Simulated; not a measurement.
**FeCoBi$_{2}$O$_{6}$: single-point calculation (part 1 of 2)**

FeCoBi$_{2}$O$_{6}$ (Pm, 10 atoms in the cell), computed with DFT PBE, scalar-relativistic, plane waves, PAW, spin-polarised.

The structure derives from a Materials Project entry. Figures and captions count atoms from 1; the log counts them from 0 in places.

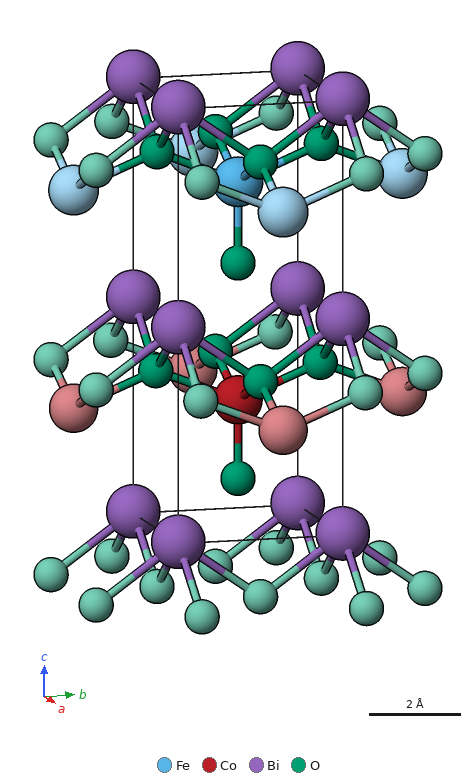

The structure as given in the input (ball-and-stick view of the cell of the calculation, seen slightly off an axis; neighbours outside the cell are drawn fainter). An atom can appear more than once, as a periodic image.

**Input**
```yaml
crystal:
  lattice:
    - [3.762837, 0.0, 0.0]
    - [0.0, 3.762837, 0.0]
    - [0.0, 0.0, 9.763541]
  atoms:
    - { symbol: Fe, position: [0.5, 0.5, 0.787739], spin: 3.46 }
    - { symbol: Co, position: [0.5, 0.5, 0.286002], spin: -2.48 }
    - { symbol: Bi, position: [0.0, 0.0, 0.004138], spin: 0.01 }
    - { symbol: Bi, position: [0.0, 0.0, 0.497756] }
    - { symbol: O, position: [0.5, 0.5, 0.105309], spin: -0.36 }
    - { symbol: O, position: [0.5, 0.5, 0.60095], spin: 0.31 }
    - { symbol: O, position: [0.0, 0.5, 0.362792], spin: -0.16 }
    - { symbol: O, position: [0.0, 0.5, 0.868161], spin: 0.17 }
    - { symbol: O, position: [0.5, 0.0, 0.362792], spin: -0.16 }
    - { symbol: O, position: [0.5265756928, 0.0, 0.868161], spin: 0.17 }
magnetization:
  spin_polarized: true
basis:
  ecutwfc: 420
  fft_grid_basis: typed
kpoints:
  mp_grid: { grid: [8, 8, 4] }
hamiltonian:
  xc: pbe
  pseudopotentials: { kind: paw }
scf:
  occupations: { method: gaussian, width: 0.05 }
output:
  forces: true
  stress: true
  eigenvalues: true
  bader: true
  write_density: true
  volumetric_format: npy
  populations: true
```

Hardware: 2 threads of Arm Neoverse N1, 98 GiB of memory available, shared host.

Run as:
```bash
dft run input.yaml --threads 2 --pin off --max-ram 4096MiB --backend cpu --events-out ev --progress --plain --runs-dir out
```

**What the program printed**
```
Engine: dft, aarch64-unknown-linux-gnu
Pseudopotentials: kind: paw
Pseudopotential: Fe, paw, valence charge 16, recommended cutoff 420 eV (normal), Fe.paw
Pseudopotential: Co, paw, valence charge 17, recommended cutoff 420 eV (normal), Co.paw
Pseudopotential: Bi, paw, valence charge 15, recommended cutoff 420 eV (normal), Bi.paw
Pseudopotential: O, paw, valence charge 6, recommended cutoff 420 eV (normal), O.paw
Functional definition: PBE
  parameter kappa = 0.804
  parameter beta = 0.06672455060314922
  exchange = pbe_x(kappa = kappa, mu = beta*pi^2/3)
  correlation = pbe_c(beta = beta)
Crystal: 10 atoms, lattice volume = 138.241 Å³
Basis set: ecut = 420 eV, 2713 PW (Γ), exchange–correlation on 54×54×144 points (8 copies of the dense FFT grid, shifted against one another)
Bands: 64, of which v1, the nominal top of the filled ones, is band 50 counted from 1 (49 counted from 0)
Symmetry: 2 space group operations
Space group: Pm (ITA 6), of the structure as read, at distance tolerance 5.2e-5 Å
Magnetic group: BNS 6.18 (UNI 25), of the structure as read, at distance tolerance 5.2e-5 Å
k-points: 90 of 256 (time reversal used)
Non-local potential: Fe, projectors of the file, l = 0: 3, l = 1: 2, l = 2: 3, l = 3: 1
Non-local potential: Co, projectors of the file, l = 0: 3, l = 1: 2, l = 2: 3, l = 3: 1
Non-local potential: Bi, projectors of the file, l = 0: 2, l = 1: 2, l = 2: 2, l = 3: 2
Non-local potential: O, projectors of the file, l = 0: 2, l = 1: 2, l = 2: 1
PAW form: soft (Blöchl's): semilocal exchange-correlation on the pseudo side does not see the compensation charge
PAW one-centre angular grid: Fe, 590 points (default); XC on 64 Gauss nodes
PAW one-centre angular grid: Co, 590 points (default); XC on 64 Gauss nodes
PAW one-centre angular grid: Bi, 590 points (default); XC on 64 Gauss nodes
PAW one-centre angular grid: O, 110 points (default); XC on 64 Gauss nodes
Initial density: superposition of atomic densities (chi_scale 0.1, normalization cell, long waves kept (reshape's long-wave potential 0.07 eV rms))
Starting moments: Σ|m| = 7.28 μB on 9 of 10 sites
Initial wavefunctions: pseudopotential atomic-orbital guess
Functional: x = pbe(κ = 0.804, μ = 0.2195149727645171), c = pbe(β = 0.06672455060314922)
SCF iter   1: F=—  HF=-37793.383147 eV  |F-HF|=—  |Δ(HF+E_count)|=         —  Δρ=8.82e-2 (↑8.82e-2 ↓6.45e-2)  dr2=2.75e1  dr2_m=9.11e-1  M=1.289 μB ∫|m|=6.237 μB  β_m=0.30  ethr=3.10e-3  ⟨swp⟩=6.0  Hψ=40960  notcnv=0  defer=34
Mixer restart at iter 1: flushing history
preconditioner: auto → Kerker (q_TF=auto, 2.581 Å⁻¹)  [metal: Δε(μ)=0.001 eV  Ē_g=14.843 eV  σ=0.050 eV  W_gap=0.02  n_scr=48 (ndim 8)  ℏωp=28.8 eV  f_vac=0.006  D(μ)=6.76/eV (n_scr^D=56)]
spin=Collinear: Kerker preconditioning applied to the charge; magnetization (m = ρ↑ − ρ↓) channel mixes plain (no charge-response kernel on spin).
SCF iter   2: F=—  HF=-37794.060507 eV  |F-HF|=—  |Δ(HF+E_count)|=   6.77e-1  Δρ=3.17e-2 (↑3.17e-2 ↓2.34e-2)  dr2=4.22e0  dr2_m=2.71e-1  M=1.179 μB ∫|m|=7.013 μB  β_m=0.35  ethr=3.10e-3  ⟨swp⟩=3.0  Hψ=24040  notcnv=0  defer=1542
SCF iter   3: F=—  HF=-37796.759609 eV  |F-HF|=—  |Δ(HF+E_count)|=    2.70e0  Δρ=2.29e-2 (↑2.29e-2 ↓2.16e-2)  dr2=1.52e0  dr2_m=3.31e-1  M=1.195 μB ∫|m|=7.446 μB  β_m=0.67  ethr=3.10e-3  ⟨swp⟩=2.0  Hψ=14446  notcnv=0  defer=1536
SCF iter   4: F=—  HF=-37800.015891 eV  |F-HF|=—  |Δ(HF+E_count)|=    3.26e0  Δρ=3.29e-2 (↑3.29e-2 ↓1.92e-2)  dr2=1.20e0  dr2_m=5.10e-1  M=1.119 μB ∫|m|=8.224 μB  β_m=0.83  ethr=1.53e-3  ⟨swp⟩=2.1  Hψ=18565  notcnv=0  defer=1452
SCF iter   5: F=—  HF=-37800.337923 eV  |F-HF|=—  |Δ(HF+E_count)|=   3.22e-1  Δρ=1.71e-2 (↑1.06e-2 ↓1.71e-2)  dr2=8.27e-1  dr2_m=3.46e-2  M=1.106 μB ∫|m|=8.422 μB  β_m=0.74  ethr=1.21e-3  ⟨swp⟩=2.6  Hψ=23484  notcnv=0  defer=1470
SCF iter   6: F=—  HF=-37800.216833 eV  |F-HF|=—  |Δ(HF+E_count)|=   1.21e-1  Δρ=8.21e-3 (↑8.21e-3 ↓2.25e-3)  dr2=1.03e-1  dr2_m=1.67e-2  M=1.105 μB ∫|m|=8.485 μB  β_m=0.69  ethr=8.35e-4  ⟨swp⟩=2.5  Hψ=23289  notcnv=0  defer=1518
SCF iter   7: F=—  HF=-37800.202787 eV  |F-HF|=—  |Δ(HF+E_count)|=   1.40e-2  Δρ=2.72e-3 (↑2.72e-3 ↓1.58e-3)  dr2=2.17e-2  dr2_m=1.91e-3  M=1.142 μB ∫|m|=8.472 μB  β_m=0.85  ethr=1.04e-4  ⟨swp⟩=2.0  Hψ=19788  notcnv=0  defer=1516
SCF iter   8: F=—  HF=-37800.208522 eV  |F-HF|=—  |Δ(HF+E_count)|=   5.73e-3  Δρ=1.80e-3 (↑1.80e-3 ↓8.44e-4)  dr2=1.15e-2  dr2_m=6.83e-4  M=1.161 μB ∫|m|=8.454 μB  β_m=0.92  ethr=2.19e-5  ⟨swp⟩=1.7  Hψ=13088  notcnv=0  defer=1516
SCF iter   9: F=—  HF=-37800.208468 eV  |F-HF|=—  |Δ(HF+E_count)|=   5.38e-5  Δρ=3.83e-4 (↑3.83e-4 ↓3.23e-4)  dr2=1.71e-3  dr2_m=7.63e-5  M=1.166 μB ∫|m|=8.451 μB  β_m=0.96  ethr=1.16e-5  ⟨swp⟩=2.3  Hψ=17434  notcnv=0  defer=1520
SCF iter  10: F=—  HF=-37800.208535 eV  |F-HF|=—  |Δ(HF+E_count)|=   6.64e-5  Δρ=2.29e-4 (↑2.29e-4 ↓1.99e-4)  dr2=5.32e-4  dr2_m=6.52e-6  M=1.168 μB ∫|m|=8.445 μB  β_m=0.91  ethr=1.73e-6  ⟨swp⟩=2.4  Hψ=16599  notcnv=0  defer=1518
SCF iter  11: F=—  HF=-37800.208458 eV  |F-HF|=—  |Δ(HF+E_count)|=   7.64e-5  Δρ=1.36e-4 (↑8.57e-5 ↓1.36e-4)  dr2=8.25e-5  dr2_m=5.84e-6  M=1.171 μB ∫|m|=8.445 μB  β_m=0.91  ethr=5.37e-7  ⟨swp⟩=2.0  Hψ=17635  notcnv=0  defer=1518
SCF iter  12: F=—  HF=-37800.208692 eV  |F-HF|=—  |Δ(HF+E_count)|=   2.34e-4  Δρ=1.27e-4 (↑1.27e-4 ↓8.42e-5)  dr2=6.20e-5  dr2_m=3.92e-6  M=1.172 μB ∫|m|=8.443 μB  β_m=0.95  ethr=8.33e-8  ⟨swp⟩=2.0  Hψ=19316  notcnv=0  defer=1518
SCF iter  13: F=—  HF=-37800.208689 eV  |F-HF|=—  |Δ(HF+E_count)|=   3.08e-6  Δρ=4.06e-5 (↑4.06e-5 ↓3.32e-5)  dr2=6.79e-6  dr2_m=5.18e-7  M=1.173 μB ∫|m|=8.443 μB  β_m=0.90  ethr=6.26e-8  ⟨swp⟩=2.0  Hψ=15536  notcnv=0  defer=1518
SCF iter  14: F=—  HF=-37800.208689 eV  |F-HF|=—  |Δ(HF+E_count)|=   6.31e-7  Δρ=2.05e-5 (↑9.25e-6 ↓2.05e-5)  dr2=2.27e-6  dr2_m=1.05e-7  M=1.173 μB ∫|m|=8.442 μB  β_m=0.95  ethr=6.86e-9  ⟨swp⟩=2.0  Hψ=15456  notcnv=0  defer=1518
SCF iter  15: F=—  HF=-37800.208690 eV  |F-HF|=—  |Δ(HF+E_count)|=   2.69e-7  Δρ=1.40e-5 (↑1.30e-5 ↓1.40e-5)  dr2=1.13e-6  dr2_m=1.64e-8  M=1.173 μB ∫|m|=8.442 μB  β_m=0.87  ethr=2.30e-9  ⟨swp⟩=2.0  Hψ=19304  notcnv=0  defer=1518
SCF iter  16: F=—  HF=-37800.208690 eV  |F-HF|=—  |Δ(HF+E_count)|=   6.82e-8  Δρ=3.99e-6 (↑3.99e-6 ↓3.50e-6)  dr2=9.74e-8  dr2_m=1.18e-8  M=1.173 μB ∫|m|=8.442 μB  β_m=0.94  ethr=1.14e-9  ⟨swp⟩=2.0  Hψ=19459  notcnv=0  defer=1518
SCF iter  17: F=-37800.208690 eV  HF=-37800.208690 eV  |F-HF|=6.06e-8  |Δ(HF+E_count)|=   1.17e-8  Δρ=3.07e-6 (↑3.07e-6 ↓2.73e-6)  dr2=7.26e-8  dr2_m=1.43e-9  M=1.173 μB ∫|m|=8.442 μB  ethr=9.84e-11  ⟨swp⟩=9.4  Hψ=54034  notcnv=0
SCF 1 converged in 17 iterations: F = -37800.208690 eV  dr2 = 7.26e-8
  greatest PAW one-centre occupation: 1.003 electrons in one spin orbital (limit 2), on the Fe atom at site 0 (counted from 0), in its partial waves of l = 1
```

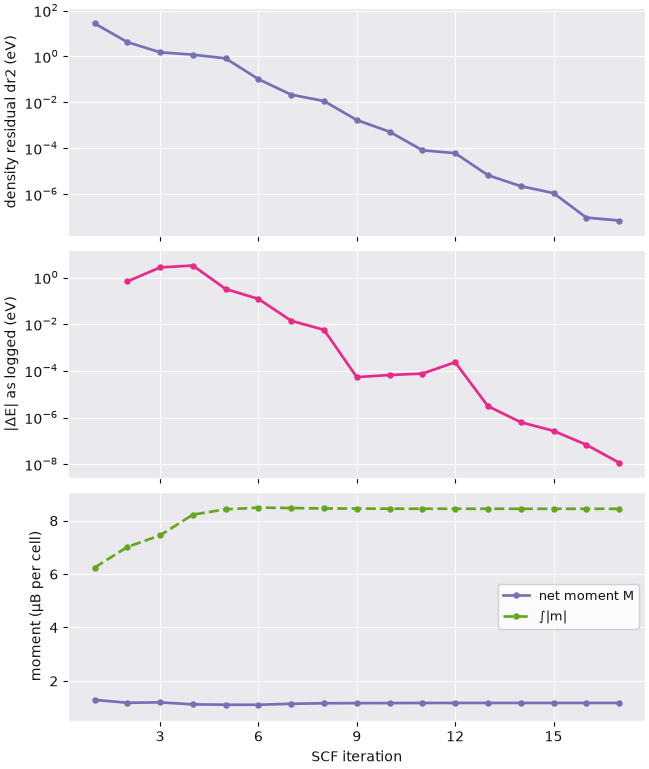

Convergence of the self-consistent field: density residual dr2, size of the energy change and magnetic moment against the SCF iteration. The residual falls at every step. The net moment goes from 1.3 to 1.2 μB per cell.

```
SCF converged after 17 iterations
Magnetization: 1.1729 μB (50.0864 up, 48.9136 down)
Absolute magnetization: 8.4429 μB (∫|ρ↑−ρ↓|, with the PAW one-centre terms)
Spin contamination: 3.7044 ħ² per cell (⟨S²⟩ above its minimum at these occupations)
Per-site moments (μB) at R_I (Å): [(3.4614568470585567, 0.7522853496877128), (-2.483247171352123, 0.7277339494891124), (0.0069392931942855235, 0.9164575551813846), (-0.0002099662281039379, 0.9475061990004041), (-0.3640753309441713, 0.7277339494891124), (0.3095551044190374, 0.7522853496877128), (-0.16048845789810515, 0.8354371684275618), (0.16918341486086763, 0.840961970423537), (-0.16046843272656985, 0.8354371684275618), (0.1697933996510014, 0.8419730388821078)]
Free energy (F): -37800.208690 eV
Harris-Foulkes:  -37800.208690 eV  (|F-HF|=6.06e-8)
Internal energy: -37800.206495 eV  (E = F + TS)
E sigma→0 (E₀):  -37800.207592 eV
Entropy (-TS):   -0.002195 eV (-0.219 meV/atom)
Fermi energy:    10.239883 eV
--- Per-component energies (eV) ---
  E_band       = -931.473538
  E_kinetic    = 2425.902570
  E_local      = -11955.242406  (includes V_loc(G=0)·N_el)
  E_nonlocal   = 2099.894371
  E_hartree    = 4633.033654
  E_xc         = -1015.197348
  E_vxc        = -1200.484045  (∫ρ·V_xc dr)
  E_paw        = -25153.991632  (= ΣΔE_a)
  E_vpaw       = -1567.632596  (= ΣTr[D̂ρ^β])
  E_aug_tail   = 0.014634  (compensation charges beyond the density's cutoff)
  E_ewald      = -8834.620337
  E_smearing   = -0.002195  (= −TS)
  E_closure    = 0.000000  (closes the sum)
  Σ components = -37800.208690   (vs F -37800.208690, Δ=0.00e0)
--- Forces (eV/Å), atoms counted from 1 ---
  atom   1  Fe     0.05401921     0.00000000    -0.44637153
  atom   2  Co     0.00237332     0.00000000    -0.01470069
  atom   3  Bi     0.20518818     0.00000000     0.02900645
  atom   4  Bi    -0.00509461     0.00000000    -0.11864653
  atom   5  O      0.10197704     0.00000000     0.00826030
  atom   6  O     -0.01522530     0.00000000     0.59609256
  atom   7  O      0.00045508     0.00000000     0.03806622
  atom   8  O      0.47306245     0.00000000    -0.00756971
  atom   9  O      0.00044285     0.00000000     0.03835322
  atom  10  O     -0.81719596     0.00000000    -0.12265800
  max |Σ_I F_I| component: 1.68e-4 eV/Å
```

The run behind this (10 atoms in its input) took 7.1 min on 2 threads of Arm Neoverse N1. The machine was shared with other jobs. The program was a development build.
